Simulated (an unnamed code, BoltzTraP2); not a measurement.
**CdS (Greenockite): gap and masses at several levels of theory**

Wanted: gap, extrema and masses of CdS (Greenockite) under several levels of theory at one cell.

Main program and level: unnamed code; DFT PBEsol, scalar-relativistic, plane waves, PAW, in the first sound run; inputs show where later runs differ.

The database entry behind the starting cell differs from later determinations by our own check (about 0.35 % long), so it need not match the best structure at ambient conditions.

## 1. The structure

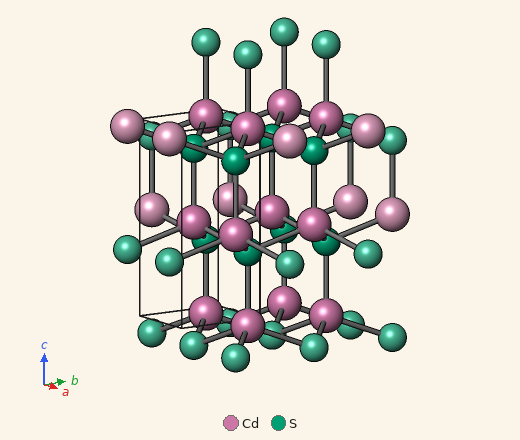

Start, viewed slightly off an axis; cadmium pink, sulfur teal. 2×2×1 cells are drawn. Some periodic images of atoms are drawn too.

As a file:

```cif
data_structure
_symmetry_space_group_name_H-M 'P 1'
_symmetry_Int_Tables_number 1
_cell_length_a 4.1500
_cell_length_b 4.1500
_cell_length_c 6.7370
_cell_angle_alpha 90.000
_cell_angle_beta 90.000
_cell_angle_gamma 120.000
_cell_volume 100.48
loop_
_atom_site_label
_atom_site_type_symbol
_atom_site_fract_x
_atom_site_fract_y
_atom_site_fract_z
_atom_site_occupancy
Cd1 Cd 0.33333 0.66667 0.00000 1
Cd2 Cd 0.66667 0.33333 0.50000 1
S3 S 0.33333 0.66667 0.37500 1
S4 S 0.66667 0.33333 0.87500 1
```

## 2. The cell as tabulated

The cell keeps its given size, so that the results do not carry the functional's error in volume. The ions relax in it.

File input.yaml:

```yaml
crystal:
  lattice:
    - [4.15, 0.0, 0.0]
    - [-2.075, 3.594005, 0.0]
    - [0.0, 0.0, 6.737]
  atoms:
    - { symbol: Cd, position: [0.333333, 0.666667, 0.0] }
    - { symbol: Cd, position: [0.666667, 0.333333, 0.5] }
    - { symbol: S, position: [0.333333, 0.666667, 0.375] }
    - { symbol: S, position: [0.666667, 0.333333, 0.875] }
kpoints:
  mp_grid: { grid: [9, 9, 4] }
hamiltonian:
  xc: pbesol
scf:
  occupations: { method: gaussian, width: 0.02 }
output:
  forces: true
  stress: true
  eigenvalues: true
  populations: true
relax:
  adjacent_minimum: "off"
  f_tol: 0.001
  max_steps: 60
```

Started as:

```bash
dft run input.yaml --threads 4 --pin off --max-ram 9216MiB --backend cpu --events-out ev --progress --plain --runs-dir out
```

Numbers of over 12 decimals in the logs are rounded to 6 here.

The program printed:

```text
[...]
atoms:
    - { symbol: Cd, position: [0.333333, 0.666667, -0.00103716] }
    - { symbol: Cd, position: [0.666667, 0.333333, 0.498963] }
    - { symbol: S, position: [0.333333, 0.666667, 0.376037] }
    - { symbol: S, position: [0.666667, 0.333333, 0.876037] }
--- Löwdin populations: 4 sites ---
  site symbol       q [e]
     0     Cd     18.7401
     1     Cd     18.7401
     2      S      7.0581
     3      S      7.0581
  spilling = 0.007762 (of n_electrons = 52.000000)
[key lines of the parts left out:]
SCF converged after 3 iterations
Free energy (F): -18140.447759 eV
Fermi energy:    7.153355 eV
P = ⅓ Tr σ = -0.9823 GPa (-9.823 kbar)
```

Elapsed: 13 s, on 4 threads of Intel Xeon Platinum 8259CL at 2.50GHz (Skylake/Cascade Lake), shared host; peak memory 0.5 GiB.

Relaxation path:

```
step  energy less that of the first step (eV)  largest force component (eV/Å)
   1                                   0.0000                          0.0656
   2                                  -0.0007                          0.0277
   3                                  -0.0009                          0.0006
   4                                  -0.0009                          0.0006
```

The run keeps the 12 symmetry operations that it works with, so distortions that break them were not tested.

Final coordinates:

```xyz
4
Lattice="4.1500 0.0000 0.0000 -2.0750 3.5940 0.0000 0.0000 0.0000 6.7370" Properties=species:S:1:pos:R:3 pbc="T T T"
Cd    0.0000    2.3960   -0.0070
Cd    2.0750    1.1980    3.3615
S     0.0000    2.3960    2.5334
S     2.0750    1.1980    5.9019
```

This step gave:

| Quantity | Value |
| --- | --- |
| free energy | -18140.4478 eV |
| pressure | -0.9823 GPa |
| energy per atom | -4535.1119 eV |
| volume per atom | 25.12 Å³ |
| VBM k | 0, 0, 0 |
| CBM k | 0, 0, 0 |
| gap on the ground-state mesh | 1.060 eV |
| direct gap on the ground-state mesh | 1.060 eV |

The relaxation ends 0.2 meV an atom lower, with a largest force component of 6.4e-4 eV/Å.

## 3. Effective masses

Central differences along 13 directions give the curvature at each extremum. Two step lengths are used, which the caption names.

File input.yaml:

```yaml
crystal:
  lattice:
    - [4.1499997542, 0.0, 0.0]
    - [-2.0749998771, 3.5940052129, 0.0]
    - [0.0, 0.0, 6.737]
  atoms:
    - { symbol: Cd, position: [0.3333333333, 0.6666666667, -0.0010371556] }
    - { symbol: Cd, position: [0.6666666667, 0.3333333333, 0.4989628444] }
    - { symbol: S, position: [0.3333333333, 0.6666666667, 0.3760371556] }
    - { symbol: S, position: [0.6666666667, 0.3333333333, 0.8760371556] }
kpoints:
  mp_grid: { grid: [9, 9, 4] }
hamiltonian:
  xc: pbesol
scf:
  occupations: { method: gaussian, width: 0.01 }
  n_extra_bands: 10
output:
  eigenvalues: true
  eigenstates:
    kpoints:
      - [0.0, 0.0, 0.0]
      - [0.005283944, -0.002641972, 0.0]
      - [0.0, 0.00457603, 0.0]
      - [0.0, 0.0, 0.008577815]
      - [0.003736312, 0.001367585, 0.0]
      - [0.003736312, -0.005103898, 0.0]
      - [0.003736312, -0.001868156, 0.006065431]
      - [0.003736312, -0.001868156, -0.006065431]
      [... 98 more points cut here ...]
checkpoint:
  read: start.run
  write: ck
  compress: false
  write_wavefunctions: false
  write_every: 100000
```

The program printed:

```text
Warning: checkpoint.read: basis.xc_grid differs: saved 2, current 1 (points along each axis for each point of the dense box; where the key is left out runs that use forces, runs that use the stress, dielectric runs by a finite field, finite-displacement phonons, runs of phonons.displacement_patterns under a GGA or a meta-GGA, phonons by method: dfpt, dielectric runs by the response, runs on support functions, runs on [...]
[...]
--- Band table (eV; the first three rows and the last of 36) ---
  k-point 0: bands = [... 22 lower, 5.8667, 6.5850, 6.6231, 6.6231, 7.6834, 9.2690, 12.9794, 12.9794, ... 6 higher]
  k-point 1: bands = [... 22 lower, 5.9711, 5.9711, 6.5054, 6.5054, 8.5960, 9.3466, 12.7987, 13.0474, ... 6 higher]
  k-point 2: bands = [... 22 lower, 6.2316, 6.2316, 6.2316, 6.2316, 9.3425, 9.3425, 12.6566, 12.6566, ... 6 higher]
  k-point 35: bands = [... 22 lower, 4.1874, 4.1874, 5.5178, 5.5178, 10.9074, 10.9074, 12.5959, 12.5959, ... 6 higher]
[key lines of the parts left out:]
SCF converged after 2 iterations
Free energy (F): -18140.447809 eV
Fermi energy:    7.153261 eV
```

Elapsed: 7.7 s, on 4 threads; peak memory 0.54 GiB.

This step gave:

```yaml
energy_per_atom: -4535.1120 eV
gap: 1.060 eV
least_direct_gap_at_the_extrema: 1.060 eV
```

Principal masses from central differences at 0.008 and 0.03 1/Å; none where several bands meet, where no mass tensor could be fitted or where the gap at the point is too small for a parabola. Band extrema:

```
      band  point  k1  k2  k3  valleys in the zone  degeneracy  E - E_VBM (eV)  direct gap there (eV)  m1 (m_e)  m2 (m_e)  m3 (m_e)  DOS mass of one valley (m_e)  conductivity mass (m_e)  non-parabolicity (1/eV)
conduction      Γ   0   0   0                    1           1            1.06                   1.06     0.111     0.119     0.119                         0.116                    0.116                     0.89
   valence      Γ   0   0   0                    1           2               0                   1.06         -         -         -                             -                        -                        -
```

The refined gap is 1.060 eV, within a few meV of the value on the ground-state mesh.

## 4. Self-consistent run, LDA

This step: DFT LDA, scalar-relativistic, plane waves, PAW (unnamed code).

input.yaml, the sections that differ from step 3:

```yaml
hamiltonian:
  xc: lda
scf:
  occupations: { method: gaussian, width: 0.01 }
output:
  forces: true
  stress: true
  eigenvalues: true
  populations: true
# crystal, kpoints: as in step 3
# checkpoint: removed
```

The program printed:

```text
[...]
Crystal: 4 atoms, lattice volume = 100.483 Å³
Basis set: ecut = 420 eV, 1973 PW (Γ)
Bands: 32, of which v1, the nominal top of the filled ones, is band 26 counted from 1 (25 counted from 0)
Symmetry: 12 space group operations
[...]
k-points: 36 of 324 (time reversal used)
[...]
k-point 2: bands = [... 22 lower, 6.0522, 6.0522, 6.0522, 6.0522, 9.0437, 9.0437, 12.3884, 12.3884, ... 2 higher]
  k-point 35: bands = [... 22 lower, 3.9900, 3.9900, 5.3347, 5.3347, 10.6258, 10.6258, 12.3339, 12.3339, ... 2 higher]
--- Löwdin populations: 4 sites ---
  site symbol       q [e]
     0     Cd     18.7554
     1     Cd     18.7554
     2      S      7.0373
     3      S      7.0373
  spilling = 0.007973 (of n_electrons = 52.000000)
[key lines of the parts left out:]
SCF converged after 7 iterations
Free energy (F): -17977.241880 eV
Fermi energy:    6.904764 eV
P = ⅓ Tr σ = -3.1233 GPa (-31.233 kbar)
```

Wall time 2.8 s (4 threads); peak memory 0.47 GiB.

This step gave:

```
free energy                         : -17977.2419 eV
pressure                            : -3.123 GPa
energy per atom                     : -4494.3105 eV
gap on the ground-state mesh        : 0.9159 eV
direct gap on the ground-state mesh : 0.9159 eV
```

Between step 3 and this run (LDA and other band count) the value for the gap on the ground-state mesh moves from 1.06 eV to 0.916 eV.

## 5. Curvature at the band edges, LDA

Against step 3, at the same geometry, the functional changes.

input.yaml, the sections that differ from step 4:

```yaml
scf:
  occupations: { method: gaussian, width: 0.01 }
  n_extra_bands: 10
output:
  eigenvalues: true
  eigenstates:
    kpoints:
      - [0.0, 0.0, 0.0]
      - [0.005283944, -0.002641972, 0.0]
      - [0.0, 0.00457603, 0.0]
      - [0.0, 0.0, 0.008577815]
      - [0.003736312, 0.001367585, 0.0]
      - [0.003736312, -0.005103898, 0.0]
      - [0.003736312, -0.001868156, 0.006065431]
      - [0.003736312, -0.001868156, -0.006065431]
      [... 98 more points cut here ...]
checkpoint:
  read: start.run
  write: ck
  compress: false
  write_wavefunctions: false
  write_every: 100000
# crystal, kpoints, hamiltonian: as in step 4
```

Total energies of two functionals don't compare.

The program printed:

```text
[...]
Crystal: 4 atoms, lattice volume = 100.483 Å³
Basis set: ecut = 420 eV, 1973 PW (Γ)
Bands: 36, of which v1, the nominal top of the filled ones, is band 26 counted from 1 (25 counted from 0)
Symmetry: 12 space group operations
[...]
k-points: 36 of 324 (time reversal used)
[...]
--- Band table (eV; the first three rows and the last of 36) ---
  k-point 0: bands = [... 22 lower, 5.6853, 6.4073, 6.4468, 6.4468, 7.3627, 8.9681, 12.7155, 12.7155, ... 6 higher]
  k-point 1: bands = [... 22 lower, 5.7902, 5.7902, 6.3280, 6.3280, 8.3055, 9.0453, 12.5348, 12.7881, ... 6 higher]
  k-point 2: bands = [... 22 lower, 6.0522, 6.0522, 6.0522, 6.0522, 9.0437, 9.0437, 12.3883, 12.3883, ... 6 higher]
  k-point 35: bands = [... 22 lower, 3.9900, 3.9900, 5.3347, 5.3347, 10.6258, 10.6258, 12.3339, 12.3339, ... 6 higher]
[key lines of the parts left out:]
SCF converged after 2 iterations
Free energy (F): -17977.241880 eV
Fermi energy:    6.904752 eV
```

Wall time 7.4 s (4 threads); peak memory 0.55 GiB; 28 s of CPU time.

Numbers from this step:

| Property | Result |
| --- | --- |
| gap | 0.9159 eV |
| least direct gap at the extrema | 0.9159 eV |

Principal masses from central differences at 0.008 and 0.03 1/Å; none where several bands meet, where no mass tensor could be fitted or where the gap at the point is too small for a parabola. Band extrema:

| band | point | k1 | k2 | k3 | valleys in the zone | degeneracy | E - E_VBM (eV) | direct gap there (eV) | m1 (m_e) | m2 (m_e) | m3 (m_e) | DOS mass of one valley (m_e) | conductivity mass (m_e) | non-parabolicity (1/eV) |
| --- | --- | --- | --- | --- | --- | --- | --- | --- | --- | --- | --- | --- | --- | --- |
| conduction | Γ | 0 | 0 | 0 | 1 | 1 | 0.9159 | 0.9159 | 0.0988 | 0.104 | 0.104 | 0.103 | 0.103 | 1 |
| valence | Γ | 0 | 0 | 0 | 1 | 2 | 0 | 0.9159 | - | - | - | - | - | - |

The gap goes from 1.06 eV at the first level to 0.92 eV.

## 6. Ground state, PBE

The same cell under PBE, so that only the level of theory changes.

This step: DFT PBE, scalar-relativistic, plane waves, PAW (unnamed code).

input.yaml, the sections that differ from step 5:

```yaml
hamiltonian:
  xc: pbe
scf:
  occupations: { method: gaussian, width: 0.01 }
output:
  forces: true
  stress: true
  eigenvalues: true
  populations: true
# crystal, kpoints: as in step 5
# checkpoint: removed
```

The program printed:

```text
[...]
Crystal: 4 atoms, lattice volume = 100.483 Å³
Basis set: ecut = 420 eV, 1973 PW (Γ), exchange–correlation on 60×60×96 points (8 copies of the dense FFT grid, shifted against one another)
Bands: 32, of which v1, the nominal top of the filled ones, is band 26 counted from 1 (25 counted from 0)
Symmetry: 12 space group operations
[...]
k-points: 36 of 324 (time reversal used)
[...]
k-point 2: bands = [... 22 lower, 6.3444, 6.3444, 6.3444, 6.3444, 9.5640, 9.5640, 12.8910, 12.8910, ... 2 higher]
  k-point 35: bands = [... 22 lower, 4.3442, 4.3442, 5.6405, 5.6405, 11.1230, 11.1230, 12.8438, 12.8438, ... 2 higher]
--- Löwdin populations: 4 sites ---
  site symbol       q [e]
     0     Cd     18.7277
     1     Cd     18.7277
     2      S      7.0803
     3      S      7.0803
  spilling = 0.007387 (of n_electrons = 52.000000)
[key lines of the parts left out:]
SCF converged after 6 iterations
Free energy (F): -18315.639399 eV
Fermi energy:    7.329137 eV
P = ⅓ Tr σ = 2.0682 GPa (20.682 kbar)
```

Run time: 2.8 s. Hardware: 4 threads; peak memory 0.48 GiB; 10 s of CPU time.

This step gave:

- free energy: -18315.6394 eV
- pressure: 2.068 GPa
- energy per atom: -4578.9098 eV
- gap on the ground-state mesh: 1.200 eV
- direct gap on the ground-state mesh: 1.200 eV

Against step 4 (now PBE), the gap on the ground-state mesh goes from 0.916 to 1.20 eV.

## 7. Curvature at the band edges, PBE

Against step 5, at the same geometry, the functional changes.

input.yaml, the sections that differ from step 6:

```yaml
scf:
  occupations: { method: gaussian, width: 0.01 }
  n_extra_bands: 10
output:
  eigenvalues: true
  eigenstates:
    kpoints:
      - [0.0, 0.0, 0.0]
      - [0.005283944, -0.002641972, 0.0]
      - [0.0, 0.00457603, 0.0]
      - [0.0, 0.0, 0.008577815]
      - [0.003736312, 0.001367585, 0.0]
      - [0.003736312, -0.005103898, 0.0]
      - [0.003736312, -0.001868156, 0.006065431]
      - [0.003736312, -0.001868156, -0.006065431]
      [... 98 more points cut here ...]
checkpoint:
  read: start.run
  write: ck
  compress: false
  write_wavefunctions: false
  write_every: 100000
# crystal, kpoints, hamiltonian: as in step 6
```

The program printed:

```text
[...]
Crystal: 4 atoms, lattice volume = 100.483 Å³
Basis set: ecut = 420 eV, 1973 PW (Γ)
Bands: 36, of which v1, the nominal top of the filled ones, is band 26 counted from 1 (25 counted from 0)
Symmetry: 12 space group operations
[...]
k-points: 36 of 324 (time reversal used)
[...]
--- Band table (eV; the first three rows and the last of 36) ---
  k-point 0: bands = [... 22 lower, 5.9853, 6.6920, 6.7289, 6.7289, 7.9293, 9.5009, 13.1894, 13.1894, ... 6 higher]
  k-point 1: bands = [... 22 lower, 6.0881, 6.0881, 6.6134, 6.6134, 8.8104, 9.5769, 13.0252, 13.2574, ... 6 higher]
  k-point 2: bands = [... 22 lower, 6.3444, 6.3444, 6.3444, 6.3444, 9.5640, 9.5640, 12.8910, 12.8910, ... 6 higher]
  k-point 35: bands = [... 22 lower, 4.3442, 4.3442, 5.6404, 5.6404, 11.1230, 11.1230, 12.8438, 12.8438, ... 6 higher]
[key lines of the parts left out:]
SCF converged after 2 iterations
Free energy (F): -18315.639445 eV
Fermi energy:    7.329144 eV
```

It took 7.6 s on 4 threads; peak memory 0.55 GiB; 29 s of CPU time.

This step gave:

```yaml
energy_per_atom: -4578.9099 eV
gap: 1.200 eV
least_direct_gap_at_the_extrema: 1.200 eV
```

Principal masses from central differences at 0.008 and 0.03 1/Å; none where several bands meet, where no mass tensor could be fitted or where the gap at the point is too small for a parabola. Band extrema:

```csv
band,point,k1,k2,k3,valleys in the zone,degeneracy,E - E_VBM (eV),direct gap there (eV),m1 (m_e),m2 (m_e),m3 (m_e),DOS mass of one valley (m_e),conductivity mass (m_e),non-parabolicity (1/eV)
conduction,Γ,0,0,0,1,1,1.2,1.2,0.124,0.132,0.132,0.129,0.129,-
valence,Γ,0,0,0,1,2,0,1.2,-,-,-,-,-,-
```

The gap goes from 1.06 eV at the first level to 1.20 eV.

## 8. Ground state, r2SCAN

The same cell under r2SCAN, with the cutoff that its files recommend.

This step: DFT r2SCAN, scalar-relativistic, plane waves, PAW (unnamed code).

input.yaml, the sections that differ from step 7:

```yaml
hamiltonian:
  xc: r2scan
scf:
  occupations: { method: gaussian, width: 0.01 }
output:
  forces: true
  stress: true
  eigenvalues: true
  populations: true
# crystal, kpoints: as in step 7
# checkpoint: removed
```

The program printed:

```text
[...]
Crystal: 4 atoms, lattice volume = 100.483 Å³
Basis set: ecut = 500 eV, 2539 PW (Γ), exchange–correlation on 128×128×200 points (64 copies of the dense FFT grid, shifted against one another)
Bands: 32, of which v1, the nominal top of the filled ones, is band 26 counted from 1 (25 counted from 0)
Symmetry: 12 space group operations
[...]
k-point 2: bands = [... 22 lower, 6.0709, 6.0709, 6.0709, 6.0709, 9.7557, 9.7557, 13.0810, 13.0810, ... 2 higher]
  k-point 35: bands = [... 22 lower, 4.0212, 4.0212, 5.3500, 5.3500, 11.3436, 11.3436, 12.8802, 12.8802, ... 2 higher]
--- Löwdin populations: 4 sites ---
  site symbol       q [e]
     0     Cd     18.6924
     1     Cd     18.6924
     2      S      7.1247
     3      S      7.1247
  spilling = 0.007031 (of n_electrons = 52.000000)
[key lines of the parts left out:]
SCF converged after 7 iterations
Free energy (F): -18351.229426 eV
Fermi energy:    7.291531 eV
P = ⅓ Tr σ = 0.6814 GPa (6.814 kbar)
```

It took 6.5 s on 4 threads; peak memory 0.67 GiB.

Numbers from this step:

```yaml
free_energy: -18351.2294 eV
pressure: 0.6814 GPa
energy_per_atom: -4587.8074 eV
gap_on_the_ground_state_mesh: 1.662 eV
direct_gap_on_the_ground_state_mesh: 1.662 eV
```

Against step 6 (now r2SCAN and cutoff 500 eV), the gap on the ground-state mesh goes from 1.20 to 1.66 eV and the pressure goes from 2.07 GPa to 0.681 GPa. The first move goes the expected way: in the generalised Kohn-Sham scheme the meta-GGA's τ-dependent potential widens gaps.

[end of part 1 of 2]

[Launcher and loader lines and one remark on files are left out of these logs.]

[Logs are printed without paths, hosts, clocks, repeated set-up lines and the standing remarks that a program may print on its own settings, such as how far it seeks lower states.]

[Hosts, paths, dates, database ids (printed as entryN), source tags and the programs' standing remarks are cut or masked in the printed files.]
